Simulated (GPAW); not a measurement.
**O K ELNES/XANES of LiMoO2 (R-3m) from DFT**

What does one-electron theory with a core hole give for the O K edge of LiMoO2 (R-3m)?

Program: GPAW 26.7.0. Level of theory: X-ray absorption from dipole matrix elements to empty bands, plane-wave PAW LDA. Results are calculated unless marked as measured.

**1. The structure**

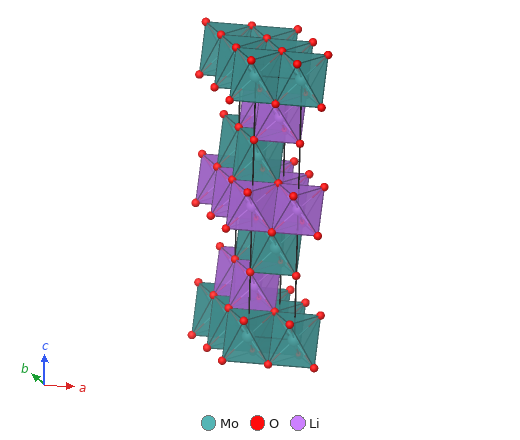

Start, viewed slightly off an axis; molybdenum teal, oxygen red, lithium purple. 1×2×1 cells are drawn. This picture shows the conventional cell, with its axes. Some periodic images of atoms are drawn too.

**2. The field without a hole**

A plain self-consistent run shows whether there is a gap, which decides the set-up of the core-hole run.

File scf.py:

```python
import numpy as np
from ase import Atoms
from ase.parallel import parprint, paropen
from gpaw import GPAW, PW, FermiDirac, Mixer, MixerDif, setup_paths
from gpaw.test import gen
setup_paths.insert(0, '.')
gen('O', name='nch1s', xcname='LDA', corehole=(1, 0, 0), write_xml=True)
from gpaw.mpi import world
world.barrier()

atoms = Atoms('MoO2Li',
    cell=[[1.38463508, 0.79941944, 5.34983415],
     [-1.38463508, 0.79941944, 5.34983415],
     [0, -1.59883887, 5.34983415]],
    scaled_positions=[[0, 0, 0],
     [0.75360679, 0.75360679, 0.75360679],
     [0.24639321, 0.24639321, 0.24639321],
     [0.5, 0.5, 0.5]],
    pbc=True)
atoms.calc = calc = GPAW(legacy_gpaw=True, mode=PW(500, force_complex_dtype=True), xc='LDA', setups={1: 'nch1s'},
    kpts={'size': (10, 10, 10), 'gamma': True}, occupations=FermiDirac(0.05),
    charge=0, mixer=Mixer(0.1, 5, 50), maxiter=150,
    convergence={'density': 0.0001, 'eigenstates': 1e-6}, txt='scf.txt')
energy = atoms.get_potential_energy() + calc.get_reference_energy()
ef = calc.get_fermi_level()
out = dict(energy=energy, fermi=ef, forces=atoms.get_forces().tolist())
parprint(f'all-electron energy {energy:.4f} eV, Fermi level {ef:.4f} eV')
ev = np.array([[calc.get_eigenvalues(k, s) for k in range(len(calc.get_ibz_k_points()))] for s in range(calc.get_number_of_spins())])
out['homo'], out['lumo'], out['counts'] = ev[ev < ef].max(), ev[ev > ef].min(), sorted(set((ev < ef).sum((0, 2)).tolist()))
out['filled'] = (ev[:, 0] < ef).sum(1).tolist()
import json
with paropen('out.json', 'w') as f:
    json.dump(out, f)
```

On the command line:

```bash
OMP_NUM_THREADS=1 mpirun -n 4 gpaw python scf.py
```

Numbers of over 12 decimals in the logs are rounded to 6 here.

What it wrote:

```text
Input parameters:
  convergence: {density: 0.0001,
                eigenstates: 1e-06}
  kpts: {gamma: True,
         size: (10, 10, 10)}
  maxiter: 150
  mixer: {backend: pulay,
          beta: 0.1,
          method: separate,
          nmaxold: 5,
          weight: 50}
  mode: {ecut: 500.0,
         force_complex_dtype: True,
         name: pw}
  occupations: {fixmagmom: False,
                name: fermi-dirac,
                width: 0.05}
  setups: {1: nch1s}

Initialize ...

[... PAW data sets ...]

Reference energy: -114275.237970  # eV

Spin-paired calculation

[... convergence settings ...]
Symmetries present (total): 2
  [... symmetry matrices ...]

1000 k-points: 10 x 10 x 10 Monkhorst-Pack grid + [1/20,1/20,1/20]
282 k-points in the irreducible part of the Brillouin zone
       k-points in crystal coordinates                weights
   0:     0.00000000    0.00000000    0.00000000          1/1000
   1:     0.00000000    0.00000000    0.10000000          2/1000
   2:     0.00000000    0.00000000    0.20000000          2/1000
   3:     0.00000000    0.00000000    0.30000000          2/1000
   4:     0.00000000    0.00000000    0.40000000          2/1000
   5:     0.00000000    0.00000000    0.50000000          1/1000
   6:     0.10000000   -0.10000000    0.00000000          2/1000
   7:     0.10000000   -0.10000000    0.10000000          4/1000
   8:     0.10000000   -0.10000000    0.20000000          4/1000
   9:     0.10000000   -0.10000000    0.30000000          4/1000
          ...
 281:     0.50000000    0.50000000    0.50000000          1/1000

Wave functions: Plane wave expansion
  Cutoff energy: 500.000 eV
  Number of coefficients (min, max): 872, 913
  Pulay-stress correction: 0.000000 eV/Ang^3 (de/decut=0.000000)
  Using FFTW library
  Wavefunction extrapolation:
    Improved wavefunction reuse through dual PAW basis

Occupation numbers: Fermi-Dirac:
  width: 0.0500  # eV

Eigensolver
   Davidson(niter=2)

Densities:
  Coarse grid: 30*30*30 grid
  Fine grid: 60*60*60 grid
  Total Charge: 0.000000

Density mixing:
  Method: separate
  Backend: pulay
  Linear mixing parameter: 0.1
  old densities: 5
  Width of damping distribution: 1.1
  Damping of long wavelength oscillations: 50

[... Hamiltonian set-up ...]
Number of atoms: 4
Number of atomic orbitals: 25
Number of bands in calculation: 21
Number of valence electrons: 27
Bands to converge: occupied

... initialized

Initializing position-dependent things.

Density initialized from atomic densities
Creating initial wave functions:
  21 bands from LCAO basis set

       O

       Li

       O

       Mo

Atomic positions and initial magnetic moments

Positions:
   0 Mo     0.000000    0.000000    0.000000    ( 0.0000,  0.0000,  0.0000)
   1 O     -0.000000    0.000000   12.095014    ( 0.0000,  0.0000,  0.0000)
   2 O      0.000000    0.000000    3.954488    ( 0.0000,  0.0000,  0.0000)
   3 Li     0.000000    0.000000    8.024751    ( 0.0000,  0.0000,  0.0000)

Unit cell:
           periodic     x           y           z      points  spacing
  1. axis:    yes    1.384635    0.799419    5.349834    30     0.0791
  2. axis:    yes   -1.384635    0.799419    5.349834    30     0.0791
  3. axis:    yes    0.000000   -1.598839    5.349834    30     0.0791

  Lengths:   5.583638   5.583638   5.583638
  Angles:   28.716119  28.716119  28.716119

Effective grid spacing dv^(1/3) = 0.1096

iter:   1   -38.652777
iter:   2   -35.722809   -0.89  -1.01
iter:   3   -33.749051   -0.48  -1.15
iter:   4   -33.843429   -2.03  -1.47
iter:   5   -33.639294   -1.47  -1.44
iter:   6   -33.623907   -3.14  -2.14
iter:   7   -33.607341   -2.62  -2.28
iter:   8   -33.605508   -4.13  -2.80
iter:   9   -33.605543c  -5.39  -3.20
iter:  10   -33.605496c  -5.35  -3.38
iter:  11   -33.605497c  -6.66c -4.14c

Converged after 11 iterations.

Dipole moment: (0.000000, -0.000000, 0.000000) |e|*Ang

Energy contributions relative to reference atoms: (reference = -114275.237970)

Kinetic:         +2.208003
Potential:       -6.991127
External:        +0.000000
XC:             -28.474225
Entropy (-ST):   -0.011176
Local:           -0.342560
SIC:             +0.000000
--------------------------
Free energy:    -33.611085
Extrapolated:   -33.605497

Showing only first 2 kpts
 Kpt  Band  Eigenvalues  Occupancy
  0    11      6.65369    2.00000
  0    12      7.71924    2.00000
  0    13      9.00876    1.99999
  0    14      9.00911    1.99999

  1    11      6.42833    2.00000
  1    12      7.84553    2.00000
  1    13      8.90573    2.00000
  1    14      9.28866    1.99853

Fermi level: 9.64926

No gap
No difference between direct/indirect transitions

Forces in eV/Ang:
  0 Mo    0.00000   -0.00000   -0.00000
  1 O     0.00000    0.00002   -0.75939
  2 O     0.00000   -0.00002    0.75939
  3 Li    0.00000    0.00000    0.00000
Scalar-relativistic atomic LDA calculation for O (Oxygen, Z=8)
Core hole in 1s state (1s occupation: 2.0)
300 radial gridpoints.
|------------------------------------------------|
|------------------------------------------------|
[... the atom generator's iteration count ...]

Energy contributions:
-------------------------
Kinetic:      +74.266897
XC:            -7.772280
Potential:   -141.018865
-------------------------
Total:        -74.524248

state      eigenvalue         ekin         rmax
-----------------------------------------------
1s^2.0 :   -18.772897    28.821965        0.130
2s^2.0 :    -0.872866     3.204810        0.874
2p^4.0 :    -0.337925     2.553337        0.813
-----------------------------------------------
(units: Bohr and Hartree)

Generating PAW setup
Kinetic energy of the core from tauc = 57.689706
Cutoffs:
rc(s)=1.300
rc(p)=1.130
rc(d)=1.170
rc(vbar)=1.300
rc(comp)=1.260
rc(nct)=1.300

Kinetic energy of the core states: 57.643930
Charge: 0.0
Core electrons: 2.0
Valence electrons: 6.0
Pseudo-core charge: 0.000776
Shape function alpha=6.299
Pseudo-electron charge 5.666261
state    eigenvalue         norm
--------------------------------
2s(2) :    -0.872866     1.079797
*s    :     0.127134
2p(4) :    -0.337925     0.876472
*p    :     0.662075
*d    :     0.000000
--------------------------------

Diagonalizing with gridspacing h=0.050

state   all-electron     PAW
-------------------------------
2s:      -0.872866    -0.873954
2p:      -0.337925    -0.341740
*d:                    0.050276
*f:                    0.077289
-------------------------------
all-electron energy -114308.8435 eV, Fermi level 9.6493 eV
```

Run time: 37 s. Hardware: 4 MPI ranks of Intel Xeon 6975P-C (Granite Rapids), shared host; peak memory 0.27 GiB.

The mesh shows no gap, so the system is treated as a metal and the core electron is put at the Fermi level (neutral cell).

**3. Spectrum without a core hole, O atom 2**

Without a hole the spectrum is the empty density of states of the right symmetry on the absorber, weighted by matrix elements. It needs only the small cell and serves as the baseline. The data set with a hole of occupation 0 only carries the core orbital.

The absorber has 3 Li at 2.05 Å and 3 Mo at 2.12 Å (distorted octahedral, site symmetry 3m).

File xas.py:

```python
import numpy as np
from ase import Atoms
from ase.parallel import parprint, paropen
from gpaw import GPAW, PW, FermiDirac, Mixer, MixerDif, setup_paths
from gpaw.test import gen
setup_paths.insert(0, '.')
gen('O', name='nch1s', xcname='LDA', corehole=(1, 0, 0), write_xml=True)
from gpaw.mpi import world
world.barrier()

atoms = Atoms('MoO2Li',
    cell=[[1.38463508, 0.79941944, 5.34983415],
     [-1.38463508, 0.79941944, 5.34983415],
     [0, -1.59883887, 5.34983415]],
    scaled_positions=[[0, 0, 0],
     [0.75360679, 0.75360679, 0.75360679],
     [0.24639321, 0.24639321, 0.24639321],
     [0.5, 0.5, 0.5]],
    pbc=True)
atoms.calc = calc = GPAW(legacy_gpaw=True, mode=PW(500, force_complex_dtype=True), xc='LDA', setups={1: 'nch1s'},
    kpts={'size': (14, 14, 14), 'gamma': True}, occupations=FermiDirac(0.1),
    charge=0, mixer=Mixer(0.1, 5, 50), maxiter=150,
    convergence={'density': 0.0001, 'eigenstates': 1e-6}, txt='scf.txt')
energy = atoms.get_potential_energy() + calc.get_reference_energy()
ef = calc.get_fermi_level()
out = dict(energy=energy, fermi=ef, forces=atoms.get_forces().tolist())
parprint(f'all-electron energy {energy:.4f} eV, Fermi level {ef:.4f} eV')
ev = np.array([[calc.get_eigenvalues(k, s) for k in range(len(calc.get_ibz_k_points()))] for s in range(calc.get_number_of_spins())])
out['homo'], out['lumo'], out['counts'] = ev[ev < ef].max(), ev[ev > ef].min(), sorted(set((ev < ef).sum((0, 2)).tolist()))
out['filled'] = (ev[:, 0] < ef).sum(1).tolist()

from ase.units import Ha
from gpaw.xas import dipole_matrix_elements
nb = int(calc.get_number_of_electrons() / 2) + 30
top = nb
nscf = calc.fixed_density(kpts={'size': (9, 9, 9), 'gamma': True},
    convergence={'eigenstates': 1.0}, txt='nscf.txt')
nscf.diagonalize_full_hamiltonian(nbands=nb)
cell = atoms.cell.array
ops = [cell.T @ U.T @ np.linalg.inv(cell.T) for U in nscf.wfs.kd.symmetry.op_scc]
E = np.arange(-25, 34, 0.1)
fwhm = np.interp(E, [4, 25], [0.9, 3.5])
Y, X, zero, highest = 0, 0, 1e9, 1e9
for spin in range(nscf.get_number_of_spins()):
    wfs = nscf.wfs
    mine = wfs.bd.get_slice()  # this rank's bands
    A = dipole_matrix_elements(wfs.setups[1])
    eps = np.zeros((wfs.kd.nibzkpts, nb))
    d = np.zeros((3, A.shape[1], wfs.kd.nibzkpts, nb), complex)
    for kpt in wfs.kpt_u:
        if kpt.s == spin and 1 in kpt.P_ani:
            eps[kpt.k, mine] = kpt.eps_n * Ha
            d[:, :, kpt.k, mine] = (kpt.weight * wfs.nspins / 2) ** 0.5 * np.inner(A, kpt.P_ani[1])
    world.sum(eps)
    world.sum(d)
    T = np.einsum('amkn,bmkn->abkn', d, d.conj()).real
    T = sum(np.einsum('ai,ijkn,bj->abkn', R, T, R) for R in ops) / len(ops)
    empty = eps > ef
    zero, highest = min(zero, eps[empty].min()), min(highest, eps[:, top - 1].min())
    lines = [(eps, T, empty)] if spin == 0 else lines + [(eps, T, empty)]
for eps, T, empty in lines:
    f = np.einsum('aakn->akn', T).reshape(3, -1)
    x = eps.ravel() - zero
    w = np.interp(x, E, fwhm) / 2.35482
    g = np.exp(-0.5 * ((E[:, None] - x) / w) ** 2) / (w * (2 * np.pi) ** 0.5)
    Y = Y + (f * empty.ravel()) @ g.T
    X = X + (f * ~empty.ravel()) @ g.T
out.update(E=E.round(2).tolist(), xas=Y.tolist(), xes=X.tolist(), zero=zero, valid=highest - zero, nk=len(eps), nb=nb)
for i in range(0, len(E), 10):
    parprint(f'{E[i]:7.2f}', *(f'{v:10.3e}' for v in Y[:, i]))
import json
with paropen('out.json', 'w') as f:
    json.dump(out, f)
```

On the command line:

```bash
OMP_NUM_THREADS=1 mpirun -n 4 gpaw python xas.py
```

What it wrote:

```text
Input parameters:
  convergence: {density: 0.0001,
                eigenstates: 1e-06}
  kpts: {gamma: True,
         size: (14, 14, 14)}
  maxiter: 150
  mixer: {backend: pulay,
          beta: 0.1,
          method: separate,
          nmaxold: 5,
          weight: 50}
  mode: {ecut: 500.0,
         force_complex_dtype: True,
         name: pw}
  occupations: {fixmagmom: False,
                name: fermi-dirac,
[...]
*p    :     0.662075
*d    :     0.000000
--------------------------------

Diagonalizing with gridspacing h=0.050

state   all-electron     PAW
-------------------------------
2s:      -0.872866    -0.873954
2p:      -0.337925    -0.341740
*d:                    0.050276
*f:                    0.077289
-------------------------------
all-electron energy -114308.8473 eV, Fermi level 9.5449 eV
[...]
32.00  9.635e-05  9.635e-05  7.699e-05
  33.00  9.975e-05  9.975e-05  6.978e-05
[key lines of the parts left out:]
Converged after 11 iterations.
Dipole moment: (0.000000, 0.000000, 0.000000) |e|*Ang
Free energy:    -33.627582
Fermi level: 9.54488
```

Run time: 2.7 min. Hardware: 4 MPI ranks; peak memory 0.47 GiB; 11 min of CPU time.

The O K spectrum, O atom 2, no core hole (energy from the lowest empty level; intensity scaled to a mean of 1 over the first 20 eV; polarised curves are means over the symmetry-equivalent atoms):

| E (eV) | isotropic | ε ⊥ c | ε ∥ c |
| --- | --- | --- | --- |
| -2.0 | 0.00 | 0.00 | 0.00 |
| -0.5 | 0.07 | 0.07 | 0.08 |
| 1.0 | 0.54 | 0.59 | 0.45 |
| 2.5 | 1.87 | 2.39 | 0.83 |
| 4.0 | 1.54 | 1.01 | 2.58 |
| 5.5 | 0.23 | 0.27 | 0.15 |
| 7.0 | 0.64 | 0.71 | 0.51 |
| 8.5 | 0.81 | 0.56 | 1.30 |
| 10.0 | 1.77 | 1.10 | 3.13 |
| 11.5 | 1.23 | 1.24 | 1.21 |
| 13.0 | 1.51 | 1.82 | 0.89 |
| 14.5 | 1.32 | 1.68 | 0.62 |
| 16.0 | 0.72 | 0.91 | 0.34 |
| 17.5 | 0.55 | 0.66 | 0.33 |
| 19.0 | 0.44 | 0.52 | 0.29 |
| 20.5 | 0.31 | 0.32 | 0.29 |
| 22.0 | 0.33 | 0.25 | 0.50 |
| 23.5 | 0.47 | 0.31 | 0.78 |
| 25.0 | 0.56 | 0.40 | 0.87 |
| 26.5 | 0.60 | 0.46 | 0.90 |
| 28.0 | 0.64 | 0.51 | 0.88 |
| 29.5 | 0.73 | 0.68 | 0.82 |
| 31.0 | 0.89 | 0.92 | 0.84 |

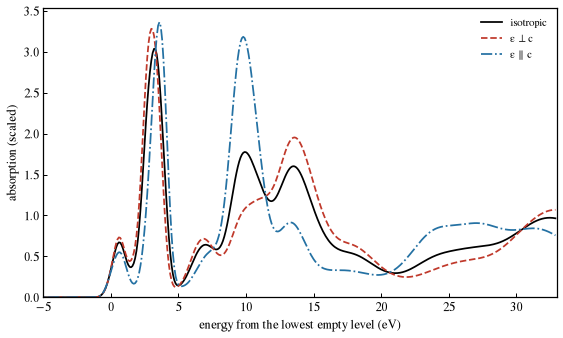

The O K edge, O atom 2, no core hole: main maxima at 3.2, 9.9 and 13.5 eV.

Main maxima below 24 eV (height): 0.6 eV (0.67), 3.2 eV (3.04), 9.9 eV (1.78) and 13.5 eV (1.60). A K edge sees empty p states; the first features are O p mixed into the empty d states of the Mo neighbours, and the broad ones above probably into the cations' higher empty bands.

The same matrix elements for filled bands give the O K emission of O atom 2 (ground-state approximation; energy from the lowest empty level, largest value 1):

| E (eV) | emission |
| --- | --- |
| -24.0 | 0.00 |
| -22.5 | 0.00 |
| -21.0 | 0.00 |
| -19.5 | 0.00 |
| -18.0 | 0.00 |
| -16.5 | 0.00 |
| -15.0 | 0.00 |
| -13.5 | 0.00 |
| -12.0 | 0.00 |
| -10.5 | 0.00 |
| -9.0 | 0.00 |
| -7.5 | 0.44 |
| -6.0 | 0.72 |
| -4.5 | 0.99 |
| -3.0 | 0.20 |
| -1.5 | 0.17 |
| 0.0 | 0.06 |
| 1.5 | 0.00 |
| 3.0 | 0.00 |

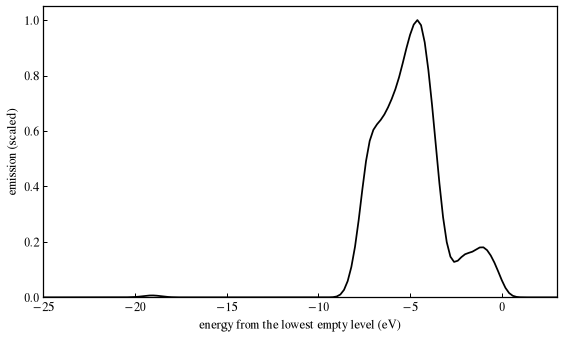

X-ray emission from the filled bands.

Emission maxima: -4.6 eV (1.00).

**4. Reference energy of the supercell**

The photon energy needs a difference of total energies, so the cell and mesh of the coming hole run are first run without a hole.

scf.py, as its differences from that of step 2:

```diff
@@ -10,13 +10,37 @@
 
-atoms = Atoms('MoO2Li',
-    cell=[[1.38463508, 0.79941944, 5.34983415],
-     [-1.38463508, 0.79941944, 5.34983415],
-     [0, -1.59883887, 5.34983415]],
+atoms = Atoms('Mo7O14Li7',
+    cell=[[4.15390524, -0.79941944, -5.34983415],
+     [-2.76927016, -3.19767774, -5.34983415],
+     [-1.38463508, 3.99709718, -5.34983415]],
     scaled_positions=[[0, 0, 0],
+     [0.14285714, 0.57142857, 0.28571429],
+     [0.57142857, 0.28571429, 0.14285714],
+     [0.28571429, 0.14285714, 0.57142857],
+     [0.71428571, 0.85714286, 0.42857143],
+     [0.42857143, 0.71428571, 0.85714286],
+     [0.85714286, 0.42857143, 0.71428571],
+     [0.24639321, 0.24639321, 0.24639321],
+     [0.38925035, 0.81782178, 0.5321075],
+     [0.81782178, 0.5321075, 0.38925035],
+     [0.5321075, 0.38925035, 0.81782178],
+     [0.96067892, 0.10353607, 0.67496464],
+     [0.67496464, 0.96067892, 0.10353607],
+     [0.10353607, 0.67496464, 0.96067892],
      [0.75360679, 0.75360679, 0.75360679],
-     [0.24639321, 0.24639321, 0.24639321],
-     [0.5, 0.5, 0.5]],
+     [0.89646393, 0.32503536, 0.03932108],
+     [0.32503536, 0.03932108, 0.89646393],
+     [0.03932108, 0.89646393, 0.32503536],
+     [0.4678925, 0.61074965, 0.18217822],
+     [0.18217822, 0.4678925, 0.61074965],
+     [0.61074965, 0.18217822, 0.4678925],
+     [0.5, 0.5, 0.5],
+     [0.64285714, 0.07142857, 0.78571429],
+     [0.07142857, 0.78571429, 0.64285714],
+     [0.78571429, 0.64285714, 0.07142857],
+     [0.21428571, 0.35714286, 0.92857143],
+     [0.92857143, 0.21428571, 0.35714286],
+     [0.35714286, 0.92857143, 0.21428571]],
     pbc=True)
-atoms.calc = calc = GPAW(legacy_gpaw=True, mode=PW(500, force_complex_dtype=True), xc='LDA', setups={1: 'nch1s'},
-    kpts={'size': (10, 10, 10), 'gamma': True}, occupations=FermiDirac(0.05),
+atoms.calc = calc = GPAW(legacy_gpaw=True, mode=PW(500, force_complex_dtype=True), xc='LDA', setups={7: 'nch1s'},
+    kpts={'size': (3, 3, 3), 'gamma': True}, occupations=FermiDirac(0.1),
     charge=0, mixer=Mixer(0.1, 5, 50), maxiter=150,
```

On the command line:

```bash
OMP_NUM_THREADS=1 mpirun -n 4 gpaw python scf.py
```

What it wrote:

```text
Input parameters:
  convergence: {density: 0.0001,
                eigenstates: 1e-06}
  kpts: {gamma: True,
         size: (3, 3, 3)}
  maxiter: 150
  mixer: {backend: pulay,
          beta: 0.1,
          method: separate,
          nmaxold: 5,
          weight: 50}
  mode: {ecut: 500.0,
         force_complex_dtype: True,
         name: pw}
  occupations: {fixmagmom: False,
                name: fermi-dirac,
[...]
2s(2) :    -0.872866     1.079797
*s    :     0.127134
2p(4) :    -0.337925     0.876472
*p    :     0.662075
*d    :     0.000000
--------------------------------

Diagonalizing with gridspacing h=0.050

state   all-electron     PAW
-------------------------------
2s:      -0.872866    -0.873954
2p:      -0.337925    -0.341740
*d:                    0.050276
*f:                    0.077289
-------------------------------
all-electron energy -800161.7493 eV, Fermi level 9.4841 eV
[key lines of the parts left out:]
Converged after 17 iterations.
Dipole moment: (-0.000000, -0.000000, 0.000000) |e|*Ang
Free energy:   -235.258607
Fermi level: 9.48412
```

Elapsed: 71 s, on 4 MPI ranks; peak memory 0.48 GiB.

Reference energy: -800161.749 eV with the cores included.

[end of part 1 of 3]

[Banner, clock and machine lines of the logs are left out without a mark of their own.]

[Logs are printed without paths, hosts, clocks, repeated set-up lines and the standing remarks that a program may print on its own settings, such as how far it seeks lower states.]

[Hosts, paths, dates, database ids (printed as entryN), source tags and the programs' standing remarks are cut or masked in the printed files.]

[Lists of maxima count a maximum above −3 eV only where it reaches 4 % of the highest in the window and stands out from its surroundings by 2 % of it (1.5 % where it reaches 55 %); shoulders and weaker maxima are passed over, and of the rest the first, up to two pre-edge ones and the few strongest are named.]
